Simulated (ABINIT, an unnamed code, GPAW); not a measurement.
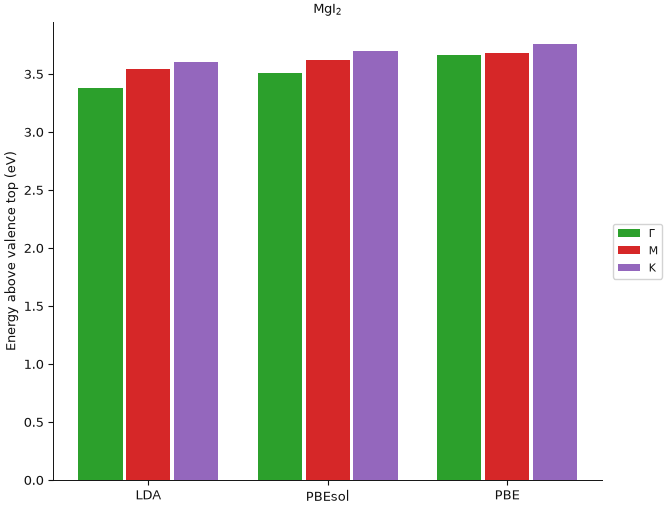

Lowest conduction level at each named k point, counted from the valence-band top at Γ, by several methods on one cell of CdI2-type MgI2, space group P-3m1, 3 atoms in the cell; a = 4.140 Å, c = 6.880 Å (hexagonal axes). All runs are without spin-orbit coupling and carry no moments. The smallest gap lies off these points.

| method | program | Γ (eV) | M (eV) | K (eV) |
| --- | --- | --- | --- | --- |
| LDA | GPAW | 3.38 | 3.54 | 3.60 |
| PBEsol | ABINIT | 3.51 | 3.62 | 3.70 |
| PBE | GPAW | 3.66 | 3.68 | 3.76 |

### Estimate the PBE0 values. It was run as: PBE0, unnamed-code PAW, 6×6×4 k mesh, 420 eV cutoff, Fermi-Dirac smearing of 0.05 eV (unnamed code).

Exact exchange opens the gap over the semilocal values shown, the highest of which is 3.66 eV (PBE) at Γ. PBE0 gives 5.34 eV at Γ, 5.31 eV at M and 5.40 eV at K, which is +1.68 eV from PBE at Γ.

### How do the methods rank at Γ?

From low to high: LDA 3.38, PBEsol 3.51, PBE 3.66, PBE0 5.34 eV.

Settings. LDA: the program's PAW data sets (release 1.2.1) made for this functional, 6×6×3 k mesh, 650 eV cutoff, Fermi-Dirac smearing of 0.05 eV (GPAW 26.7.0). PBEsol: PseudoDojo NC SR PBEsol v0.4.1 standard, 6×6×3 k mesh, 1034 eV cutoff, Fermi-Dirac smearing of 0.05 eV (ABINIT). PBE: GPAW PAW data sets (gpaw-data 1.2.1), 6×6×3 k mesh, 600 eV cutoff, Fermi-Dirac smearing of 0.05 eV (GPAW 26.7.0).

These are four of the 10 methods that were run on this cell. The runs come from different programs and meshes, which adds differences of its own. The cell's inner coordinates are idealised or old. Spin-orbit coupling is left out, which matters for I. LDA, GGA and most meta-GGA functionals understate gaps. PBE0: the PAW data sets were made with another functional. Over all k points computed the smallest gap is 3.32 eV in LDA (mesh alone), 3.41 eV in PBEsol (mesh alone), 3.48 eV in PBE (mesh alone) and 5.12 eV in PBE0, and a mesh with an odd division can miss a smaller one.

Wall-clock times with 3 atoms in the input: PBE0 band structure in the unnamed code, 80 s on one NVIDIA H100 GPU, with 2 threads. The times give a sense of scale. The hosts were shared, so the times are rough. The unnamed code was a development build.
